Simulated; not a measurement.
# Monolayer CrBrO: one map for each spin

A single sheet of CrBrO, cut from the crystal (space group Pmmn), with relaxed atoms (a = 3.298 Å and b = 3.869 Å in the plane). The run ends with a net moment of 6.0 μB a cell. Calculated with the r²SCAN+U functional (a plane-wave cutoff of 500 eV and 8 × 8 × 1 k-points). Zero is the highest filled state on the path.

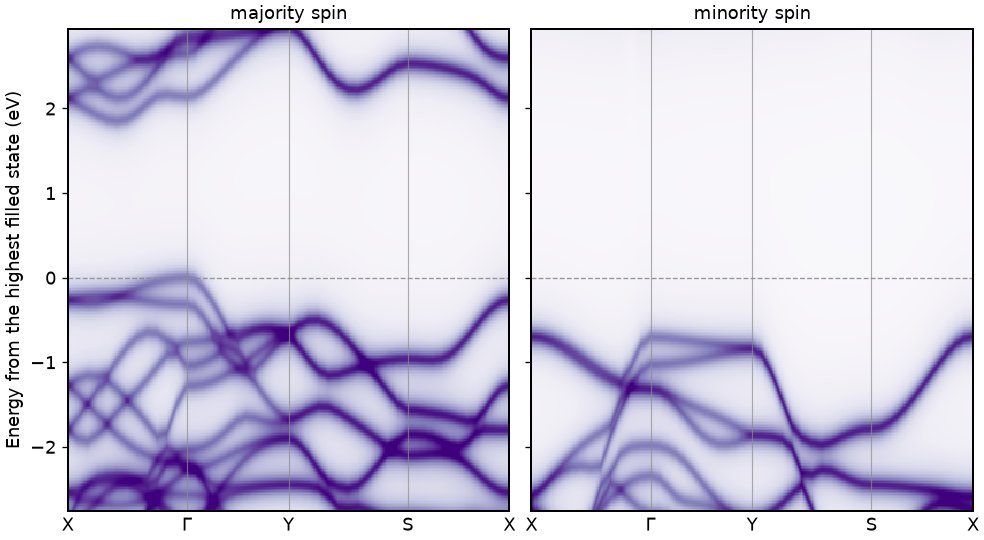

Both spins have a gap on this path: 1.85 eV for the majority, 3.99 eV for the minority. At Γ, 10 majority and 6 minority levels are filled in the window shown. The state was reached from one start with parallel moments; other magnetic orders weren't compared here. For this picture levels are drawn 160 meV wide (full width at half height), and joined by number between the computed points, so a crossing can look like a narrow gap; dark means much weight. Whether CrBrO takes this crystal structure at room conditions isn't tested here. Spin–orbit coupling is left out.

Measured cost: 32 s on 4 threads of Intel Xeon Platinum 8488C (Sapphire Rapids), shared host (SCF, states at listed k-points, fields at the nuclei and DOS, r2SCAN+U, spin-polarised, CrBrO, 6 atoms, k-mesh 8×8×1, cutoff 500 eV).
